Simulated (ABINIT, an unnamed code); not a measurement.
# Quasiparticle gap of PbI2 (P-3m1) in ABINIT, part 2 of 3

Wanted: ground state, empty states, screening and self-energy for PbI2 (P-3m1).

ABINIT 10.8.3; PBE and many-body steps on it, plane waves. Known limits of the many-body steps: not at the basis limit; no spin-orbit coupling; coarse k mesh.

So far. Step 2 (Ground state): The gap is direct, at (0.000, 0.000, 0.500).

## 3. Bands along the symmetry lines

Level of this step: DFT, PBE, plane waves, norm-conserving pseudopotentials (ABINIT).

Levels along a band path, at the cheap level, show where the edges lie and whether the meshes to come will hold them.

The input, run.abi:

```
acell 3*1.0 Angstrom
rprim 
  4.554999999978 0.000000000005 0.000000000000
  -2.277499999993 3.944745714217 0.000000000000
  0.000000000000 0.000000000000 6.977000000000
ntypat 2
znucl 82 53
natom 3
typat 1 2 2
xred 
  0.000000000000 0.000000000000 0.000000000000
  0.333333333333 0.666666666667 0.265000000000
  0.666666666667 0.333333333333 0.735000000000
pp_dirpath "pseudos"
pseudos "Pb.upf, I.upf"
ecut 34
iscf -2
irdden 1
kptopt 0
nkpt 75
kpt 
  0.00000000 0.00000000 0.00000000
  0.06250000 0.00000000 0.00000000
  0.12500000 0.00000000 0.00000000
  0.18750000 0.00000000 0.00000000
  0.25000000 0.00000000 0.00000000
  0.31250000 0.00000000 0.00000000
  0.37500000 0.00000000 0.00000000
  0.43750000 0.00000000 0.00000000
  0.50000000 0.00000000 0.00000000
  0.47916667 0.04166667 0.00000000
  0.45833333 0.08333333 0.00000000
  0.43750000 0.12500000 0.00000000
  0.41666666 0.16666666 0.00000000
  0.39583333 0.20833333 0.00000000
  0.37500000 0.25000000 0.00000000
  0.35416666 0.29166666 0.00000000
  0.33333333 0.33333333 0.00000000
  0.29166666 0.29166666 0.00000000
  0.25000000 0.25000000 0.00000000
  0.20833333 0.20833333 0.00000000
  0.16666666 0.16666666 0.00000000
  0.12500000 0.12500000 0.00000000
  0.08333333 0.08333333 0.00000000
  0.04166667 0.04166667 0.00000000
  0.00000000 0.00000000 0.00000000
  0.00000000 0.00000000 0.06250000
  0.00000000 0.00000000 0.12500000
  0.00000000 0.00000000 0.18750000
  0.00000000 0.00000000 0.25000000
  0.00000000 0.00000000 0.31250000
  0.00000000 0.00000000 0.37500000
  0.00000000 0.00000000 0.43750000
  0.00000000 0.00000000 0.50000000
  0.06250000 0.00000000 0.50000000
  0.12500000 0.00000000 0.50000000
  0.18750000 0.00000000 0.50000000
  0.25000000 0.00000000 0.50000000
  0.31250000 0.00000000 0.50000000
  0.37500000 0.00000000 0.50000000
  0.43750000 0.00000000 0.50000000
  0.50000000 0.00000000 0.50000000
  0.47916667 0.04166667 0.50000000
  0.45833333 0.08333333 0.50000000
  0.43750000 0.12500000 0.50000000
  0.41666666 0.16666666 0.50000000
  0.39583333 0.20833333 0.50000000
  0.37500000 0.25000000 0.50000000
  0.35416666 0.29166666 0.50000000
  0.33333333 0.33333333 0.50000000
  0.29166666 0.29166666 0.50000000
  0.25000000 0.25000000 0.50000000
  0.20833333 0.20833333 0.50000000
  0.16666666 0.16666666 0.50000000
  0.12500000 0.12500000 0.50000000
  0.08333333 0.08333333 0.50000000
  0.04166667 0.04166667 0.50000000
  0.00000000 0.00000000 0.50000000
  0.50000000 0.00000000 0.50000000
  0.50000000 0.00000000 0.43750000
  0.50000000 0.00000000 0.37500000
  0.50000000 0.00000000 0.31250000
  0.50000000 0.00000000 0.25000000
  0.50000000 0.00000000 0.18750000
  0.50000000 0.00000000 0.12500000
  0.50000000 0.00000000 0.06250000
  0.50000000 -0.00000000 0.00000000
  0.33333333 0.33333333 0.50000000
  0.33333333 0.33333333 0.43750000
  0.33333333 0.33333333 0.37500000
  0.33333333 0.33333333 0.31250000
  0.33333333 0.33333333 0.25000000
  0.33333333 0.33333333 0.18750000
  0.33333333 0.33333333 0.12500000
  0.33333333 0.33333333 0.06250000
  0.33333333 0.33333333 0.00000000
istwfk *1
nband 43
nbdbuf 2
tolwfr 1e-08
nstep 40
prtwf 0
prtvol 0
indata_prefix "in"
outdata_prefix "out"
tmpdata_prefix "tmp"
```

Command:

```console
OMP_NUM_THREADS=1 mpirun -n 4 abinit run.abi > log
```

Numbers of over 12 decimals in the logs are rounded to 6 here.

Log:

```text
.Version 10.8.3 of ABINIT. v10.8.2 released Aug 2026.

 Symmetries : space group P-3 m 1 (#164); Bravais hP (primitive hexag.)
[... echo of the input left out ...]
== DATASET  1 ==================================================================
-   mpi_nproc: 4, omp_nthreads: 1 (-1 if OMP is not activated)

--- !DatasetInfo
iteration_state: {dtset: 1, }
dimensions: {natom: 3, nkpt: 75, mband: 43, nsppol: 1, nspinor: 1, nspden: 1, mpw: 8051, }
cutoff_energies: {ecut:  34.0, pawecutdg:  -1.0, }
electrons: {nelect:   7.20000000E+01, charge:   0.00000000E+00, occopt:   1.00000000E+00, tsmear:   1.00000000E-02, }

 Real(R)+Recip(G) space primitive vectors, cartesian coordinates (Bohr,Bohr^-1):
 R(1)=  8.6077025  0.0000000  0.0000000  G(1)=  0.1161750  0.0670737  0.0000000
 R(2)= -4.3038513  7.4544890  0.0000000  G(2)=  0.0000000  0.1341474  0.0000000
 R(3)=  0.0000000  0.0000000 13.1846192  G(3)=  0.0000000  0.0000000  0.0758460
 Unit cell volume ucvol=  8.4600459E+02 bohr^3
 Angles (23,13,12)=  9.00000000E+01  9.00000000E+01  1.20000000E+02 degrees

 getcut: wavevector=  0.0000  0.0000  0.0000  ngfft=  48  48  72
         ecut(hartree)=     34.000   => boxcut(ratio)=   2.08046

--- Pseudopotential description ------------------------------------------------
- Pb Generated using ONCVPSP code by D. R. Hamann
- 82.00000  22.00000  220131                  znucl, zion, pspdat
12 -101130 3 -1 1692                          pspcod,pspxc,lmax,lloc,mmax
     nproj     2     2     2     1
  pspatm : epsatm=   27.21822286
         --- l  ekb(1:nproj) -->
             0   15.655587    1.914583
             1    7.187683    1.168328
             2    3.424574    0.432546
             3    9.337611
 pspatm: atomic psp has been read  and splines computed

- I Generated using ONCVPSP code by D. R. Hamann
- 53.00000  25.00000  220131                  znucl, zion, pspdat
12 -101130 3 -1 1188                          pspcod,pspxc,lmax,lloc,mmax
     nproj     2     2     2     2
  pspatm : epsatm=   25.72445091
         --- l  ekb(1:nproj) -->
[...]
pspatm: atomic psp has been read  and splines computed

--------------------------------------------------------------------------------

================================================================================
 prteigrs : about to open file out_EIG
 Non-SCF case, kpt    1 (  0.00000  0.00000  0.00000), residuals and eigenvalues=
  8.42E-09  7.67E-09  6.80E-09  2.50E-09  5.55E-09  3.16E-09  7.14E-09  3.06E-09
  5.74E-09  5.17E-09  3.42E-09  6.36E-09  6.52E-09  3.13E-09  4.22E-09  2.12E-09
  3.15E-09  1.76E-09  3.07E-09  6.95E-09  1.49E-09  8.28E-09  6.11E-09  8.71E-09
[...]
-6.2912E+00 -6.2912E+00 -4.9632E+00 -4.3328E+00 -4.3328E+00 -4.3327E+00
 -4.3327E+00 -4.3327E+00 -4.3327E+00 -2.8205E+00 -2.8204E+00 -2.8204E+00
 -1.4620E+00 -1.4620E+00 -1.4620E+00 -1.4610E+00 -1.4610E+00 -1.4605E+00
[...]
4.3991E-01
 Non-SCF case, kpt    3 (  0.12500  0.00000  0.00000), residuals and eigenvalues=
[...]
4.4198E-01
[...]
Non-SCF case, kpt   74 (  0.33333  0.33333  0.06250), residuals and eigenvalues=
[...]
4.8474E-01
 Non-SCF case, kpt   75 (  0.33333  0.33333  0.00000), residuals and eigenvalues=
[...]
5.3294E-02  5.3294E-02  6.0739E-02  8.6482E-02  8.6482E-02  1.2048E-01
  3.0444E-01  3.0444E-01  3.1484E-01  3.8340E-01  4.1121E-01  4.1121E-01
  4.8421E-01

--- !ResultsGS
iteration_state: {dtset: 1, }
comment   : Summary of ground state results
lattice_vectors:
- [  8.6077025,   0.0000000,   0.0000000, ]
- [ -4.3038513,   7.4544890,   0.0000000, ]
- [  0.0000000,   0.0000000,  13.1846192, ]
lattice_lengths: [   8.60770,    8.60770,   13.18462, ]
lattice_angles: [ 90.000,  90.000, 120.000, ] # degrees, (23, 13, 12)
lattice_volume:   8.4600459E+02
convergence: {deltae:  0.000E+00, res2:  0.000E+00, residm:  9.999E-09, diffor:  0.000E+00, }
etotal    :  -8.34905228E+02
entropy   :   0.00000000E+00
fermie    :   1.45798531E-01
cartesian_stress_tensor: null
pressure_GPa: null
xred      :
- [  0.0000E+00,   0.0000E+00,   0.0000E+00, Pb]
- [  3.3333E-01,   6.6667E-01,   2.6500E-01,  I]
- [  6.6667E-01,   3.3333E-01,   7.3500E-01,  I]
cartesian_forces: null
force_length_stats: {min: null, max: null, mean: null, }

 Integrated electronic density in atomic spheres:
 ------------------------------------------------
 Atom  Sphere_radius  Integrated_density
[...]
================================================================================

 ----iterations are completed or convergence reached----

 Mean square residual over all n,k,spin=   49.741E-10; max=  99.993E-10
 reduced coordinates (array xred) for    3 atoms
[...]
cartesian coordinates (angstrom) at end:
    1      0.000000     0.000000     0.000000
    2     -2.67e-12     2.629830     1.848905
    3      2.277500     1.314915     5.128095
 length scales=  1.889726125908  1.889726125908  1.889726125908 bohr
              =  1.000000000000  1.000000000000  1.000000000000 angstroms
 prteigrs : about to open file out_EIG
 Eigenvalues (hartree) for nkpt=  75  k points:
 kpt#   1, nband= 43, wtk=  1.00000, kpt=  0.0000  0.0000  0.0000 (reduced coord)
[...]
kpt#   2, nband= 43, wtk=  1.00000, kpt=  0.0625  0.0000  0.0000 (reduced coord)
[...]
kpt#   3, nband= 43, wtk=  1.00000, kpt=  0.1250  0.0000  0.0000 (reduced coord)
[...]
kpt#  74, nband= 43, wtk=  1.00000, kpt=  0.3333  0.3333  0.0625 (reduced coord)
[...]
0.41194    0.41194    0.48474
 kpt#  75, nband= 43, wtk=  1.00000, kpt=  0.3333  0.3333  0.0000 (reduced coord)
[...]
-0.44567   -0.44567   -0.44558   -0.27394   -0.27394   -0.12938    0.05329    0.05329
   0.06074    0.08648    0.08648    0.12048    0.30444    0.30444    0.31484    0.38340
   0.41121    0.41121    0.48421

== END DATASET(S) ==============================================================
================================================================================

 -outvars: echo values of variables after computation  --------
            nband          43
             nkpt          75
          spgroup         164
 [... the other variables as echoed above ...]

 Calculation completed.
```

Numbers from this step:

| Property | Result |
| --- | --- |
| gap | 2.233 eV |
| k of the valence top | 0, 0, 0.5 |
| k of the conduction bottom | 0, 0, 0.5 |
| least direct gap | 2.233 eV |

The gap is 2.233 eV, as in the run before at this level.

Electronic bands along the path, in eV, zero at the top of the highest filled band:

| point | band 33 | band 34 | band 35 | band 36 | band 37 | band 38 | band 39 | band 40 |
| --- | --- | --- | --- | --- | --- | --- | --- | --- |
| Γ | -1.02 | -0.93 | -0.93 | -0.71 | 2.48 | 3.38 | 3.38 | 6.42 |
| M | -2.09 | -1.56 | -0.78 | -0.38 | 2.89 | 3.72 | 4.76 | 5.13 |
| K | -2.31 | -1.61 | -1.61 | -0.69 | 4.32 | 4.32 | 4.60 | 6.47 |
| Γ | -1.02 | -0.93 | -0.93 | -0.71 | 2.48 | 3.38 | 3.38 | 6.42 |
| A | -1.16 | -0.76 | -0.76 | 0.00 | 2.23 | 3.19 | 3.19 | 6.47 |
| L | -1.73 | -1.34 | -1.14 | -0.66 | 3.25 | 3.77 | 4.17 | 5.85 |
| H | -2.66 | -0.77 | -0.77 | -0.08 | 3.39 | 3.39 | 4.19 | 7.10 |
| A | -1.16 | -0.76 | -0.76 | 0.00 | 2.23 | 3.19 | 3.19 | 6.47 |
| jump to L | -1.73 | -1.34 | -1.14 | -0.66 | 3.25 | 3.77 | 4.17 | 5.85 |
| M | -2.09 | -1.56 | -0.78 | -0.38 | 2.89 | 3.72 | 4.76 | 5.13 |
| jump to H | -2.66 | -0.77 | -0.77 | -0.08 | 3.39 | 3.39 | 4.19 | 7.10 |
| K | -2.31 | -1.61 | -1.61 | -0.69 | 4.32 | 4.32 | 4.60 | 6.47 |

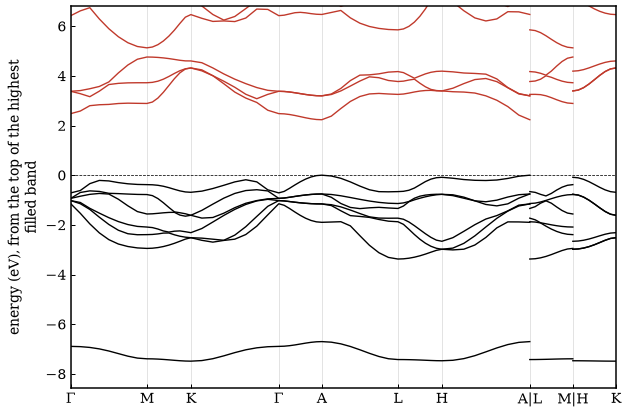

Electronic bands along the path; lines of filled and empty bands in two colours.

## 4. Empty states on the mesh, 3×3×2 mesh, 261 bands

The sums over transitions need many empty states on a uniform mesh; this step solves for them.

The input, run.abi:

```
acell 3*1.0 Angstrom
rprim 
  4.554999999978 0.000000000005 0.000000000000
  -2.277499999993 3.944745714217 0.000000000000
  0.000000000000 0.000000000000 6.977000000000
ntypat 2
znucl 82 53
natom 3
typat 1 2 2
xred 
  0.000000000000 0.000000000000 0.000000000000
  0.333333333333 0.666666666667 0.265000000000
  0.666666666667 0.333333333333 0.735000000000
pp_dirpath "pseudos"
pseudos "Pb.upf, I.upf"
ecut 34
ngkpt 3 3 2
nshiftk 1
shiftk 0 0 0
kptopt 1
chksymbreak 0
iscf -2
irdden 1
istwfk *1
nband 261
nbdbuf 22
tolwfr 1e-09
nstep 60
prtvol 0
indata_prefix "in"
outdata_prefix "out"
tmpdata_prefix "tmp"
```

Log:

```text
.Version 10.8.3 of ABINIT. v10.8.2 released Aug 2026.

 Symmetries : space group P-3 m 1 (#164); Bravais hP (primitive hexag.)
[... echo of the input left out ...]
== DATASET  1 ==================================================================
-   mpi_nproc: 4, omp_nthreads: 1 (-1 if OMP is not activated)

--- !DatasetInfo
iteration_state: {dtset: 1, }
dimensions: {natom: 3, nkpt: 6, mband: 261, nsppol: 1, nspinor: 1, nspden: 1, mpw: 8051, }
cutoff_energies: {ecut:  34.0, pawecutdg:  -1.0, }
electrons: {nelect:   7.20000000E+01, charge:   0.00000000E+00, occopt:   1.00000000E+00, tsmear:   1.00000000E-02, }

 Real(R)+Recip(G) space primitive vectors, cartesian coordinates (Bohr,Bohr^-1):
 R(1)=  8.6077025  0.0000000  0.0000000  G(1)=  0.1161750  0.0670737  0.0000000
 R(2)= -4.3038513  7.4544890  0.0000000  G(2)=  0.0000000  0.1341474  0.0000000
 R(3)=  0.0000000  0.0000000 13.1846192  G(3)=  0.0000000  0.0000000  0.0758460
 Unit cell volume ucvol=  8.4600459E+02 bohr^3
 Angles (23,13,12)=  9.00000000E+01  9.00000000E+01  1.20000000E+02 degrees

 getcut: wavevector=  0.0000  0.0000  0.0000  ngfft=  48  48  72
         ecut(hartree)=     34.000   => boxcut(ratio)=   2.08046

--- Pseudopotential description ------------------------------------------------
- Pb Generated using ONCVPSP code by D. R. Hamann
- 82.00000  22.00000  220131                  znucl, zion, pspdat
12 -101130 3 -1 1692                          pspcod,pspxc,lmax,lloc,mmax
     nproj     2     2     2     1
  pspatm : epsatm=   27.21822286
         --- l  ekb(1:nproj) -->
             0   15.655587    1.914583
             1    7.187683    1.168328
             2    3.424574    0.432546
             3    9.337611
 pspatm: atomic psp has been read  and splines computed

- I Generated using ONCVPSP code by D. R. Hamann
- 53.00000  25.00000  220131                  znucl, zion, pspdat
12 -101130 3 -1 1188                          pspcod,pspxc,lmax,lloc,mmax
     nproj     2     2     2     2
  pspatm : epsatm=   25.72445091
         --- l  ekb(1:nproj) -->
[...]
pspatm: atomic psp has been read  and splines computed

--------------------------------------------------------------------------------

================================================================================
 prteigrs : about to open file out_EIG
 Non-SCF case, kpt    1 (  0.00000  0.00000  0.00000), residuals and eigenvalues=
  9.36E-10  8.62E-10  9.69E-10  1.19E-10  9.32E-10  1.96E-10  7.31E-10  1.95E-10
  8.16E-10  3.26E-10  2.65E-10  2.82E-10  9.31E-10  6.50E-11  8.40E-10  7.11E-11
  8.30E-10  6.30E-11  5.26E-11  7.89E-10  7.39E-11  8.09E-10  4.50E-10  5.67E-10
[...]
2.67E-05  3.44E-04  2.46E-04  2.91E-05  1.68E-04
 -6.2912E+00 -6.2912E+00 -4.9632E+00 -4.3328E+00 -4.3328E+00 -4.3327E+00
 -4.3327E+00 -4.3327E+00 -4.3327E+00 -2.8205E+00 -2.8204E+00 -2.8204E+00
 -1.4620E+00 -1.4620E+00 -1.4620E+00 -1.4610E+00 -1.4610E+00 -1.4605E+00
[...]
2.9007E+00  2.9007E+00  2.9059E+00  2.9138E+00  2.9181E+00  2.9181E+00
  2.9368E+00  2.9368E+00  2.9415E+00  2.9562E+00  2.9562E+00  2.9780E+00
[...]
prteigrs : prtvol=0 or 1, do not print more k-points.

--- !ResultsGS
iteration_state: {dtset: 1, }
comment   : Summary of ground state results
lattice_vectors:
- [  8.6077025,   0.0000000,   0.0000000, ]
- [ -4.3038513,   7.4544890,   0.0000000, ]
- [  0.0000000,   0.0000000,  13.1846192, ]
lattice_lengths: [   8.60770,    8.60770,   13.18462, ]
lattice_angles: [ 90.000,  90.000, 120.000, ] # degrees, (23, 13, 12)
lattice_volume:   8.4600459E+02
convergence: {deltae:  0.000E+00, res2:  0.000E+00, residm:  9.987E-10, diffor:  0.000E+00, }
etotal    :  -8.34905228E+02
entropy   :   0.00000000E+00
fermie    :   1.45798531E-01
cartesian_stress_tensor: null
pressure_GPa: null
xred      :
- [  0.0000E+00,   0.0000E+00,   0.0000E+00, Pb]
- [  3.3333E-01,   6.6667E-01,   2.6500E-01,  I]
- [  6.6667E-01,   3.3333E-01,   7.3500E-01,  I]
cartesian_forces: null
force_length_stats: {min: null, max: null, mean: null, }

 Integrated electronic density in atomic spheres:
 ------------------------------------------------
 Atom  Sphere_radius  Integrated_density
[...]
================================================================================

 ----iterations are completed or convergence reached----

 Mean square residual over all n,k,spin=   40.471E-11; max=  99.874E-11
 reduced coordinates (array xred) for    3 atoms
[...]
0.333333333333      0.666666666667      0.265000000000
       0.666666666667      0.333333333333      0.735000000000

 cartesian coordinates (angstrom) at end:
    1      0.000000     0.000000     0.000000
    2     -2.67e-12     2.629830     1.848905
    3      2.277500     1.314915     5.128095
 length scales=  1.889726125908  1.889726125908  1.889726125908 bohr
              =  1.000000000000  1.000000000000  1.000000000000 angstroms
 prteigrs : about to open file out_EIG
 Eigenvalues (hartree) for nkpt=   6  k points:
 kpt#   1, nband=261, wtk=  0.05556, kpt=  0.0000  0.0000  0.0000 (reduced coord)
[...]
2.87788    2.88647    2.88647    2.88998    2.88998    2.89608    2.90066    2.90066
   2.90588    2.91380    2.91809    2.91809    2.93682    2.93682    2.94145    2.95622
   2.95625    2.97800    2.99049    3.00335    3.00498
 prteigrs : prtvol=0 or 1, do not print more k-points.

== END DATASET(S) ==============================================================
================================================================================

 -outvars: echo values of variables after computation  --------
            nband         261
             nkpt           6
          spgroup         164
 [... the other variables as echoed above ...]

 Calculation completed.
```

This step gave:

* gap: 2.233 eV
* k of the valence top: 0, 0, 0.5
* k of the conduction bottom: 0, 0, 0.5
* least direct gap: 2.233 eV
* k points computed: 6
* lowest point of the top converged band, above the valence top: 71.2421 eV

On this mesh the gap is 2.233 eV.

(Part 2 of 3 ends here.)

[Paths, hosts, dates, memory and timing lines, banners, echoed tables and standing remarks are left out of the program output.]

[Logs are printed without paths, hosts, clocks, repeated set-up lines and the standing remarks that a program may print on its own settings, such as how far it seeks lower states.]

[Runs of the session that timed out or met a known fault of the program may be left out.]

[Hosts, paths, dates, database ids (printed as entryN), source tags and the programs' standing remarks are cut or masked in the printed files.]

[G0W0 gaps are taken among the corrected bands and points alone; a level outside them can change the order at an edge.]

[Where the unnamed code stands beside ABINIT at settings called matched, ABINIT's density can come from a denser mesh and the files from another edition; pairs whose starting gaps differed by over 0.03 eV were left out, so agreement reads better than it is.]
